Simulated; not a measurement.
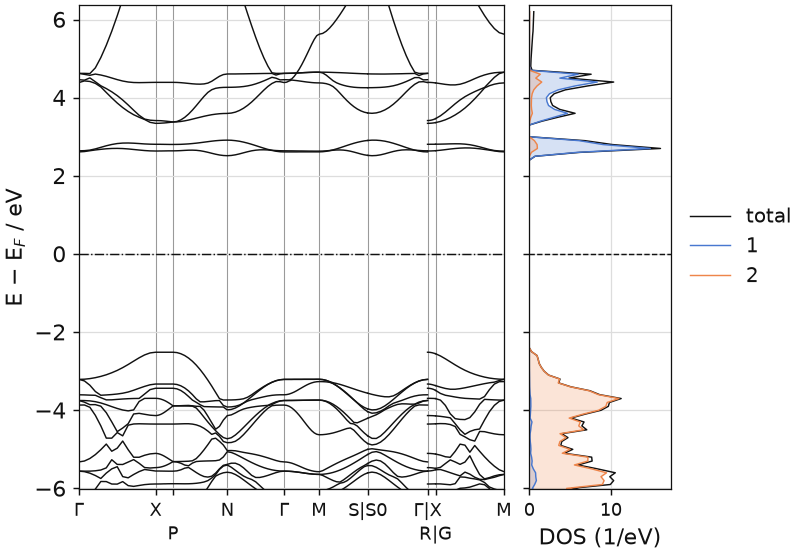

Band structure and density of states. Energies are counted from the Fermi level. The partial curves are projected on Löwdin-orthogonalised atomic shells.

Calculation on LiScF4, space group I4mm (No. 107), 6 atoms in the cell.

Method: DFT PBE, scalar-relativistic, plane waves, PAW, no spin polarisation, 10×10×10 k mesh, 420 eV cutoff.

> Assign each number in the legend. The candidates: F 2p, Sc 3d.

1 is Sc 3d; 2 is F 2p.

> Is there a gap? Give its size, its kind and where the band edges lie.

The material is gapped. The gap along this path is 5.03 eV and indirect, from the valence-band top at X to the conduction-band bottom at N; the smallest direct gap is 5.15 eV, at X.

The structure is an invented one, so it need not be a known or stable phase.

The PBE single point behind this (6 atoms in its input) took 2.5 min (wall time) on one thread of Arm Neoverse V1, with a peak memory of 0.65 GiB. The host was shared with other jobs. The program was a development build.
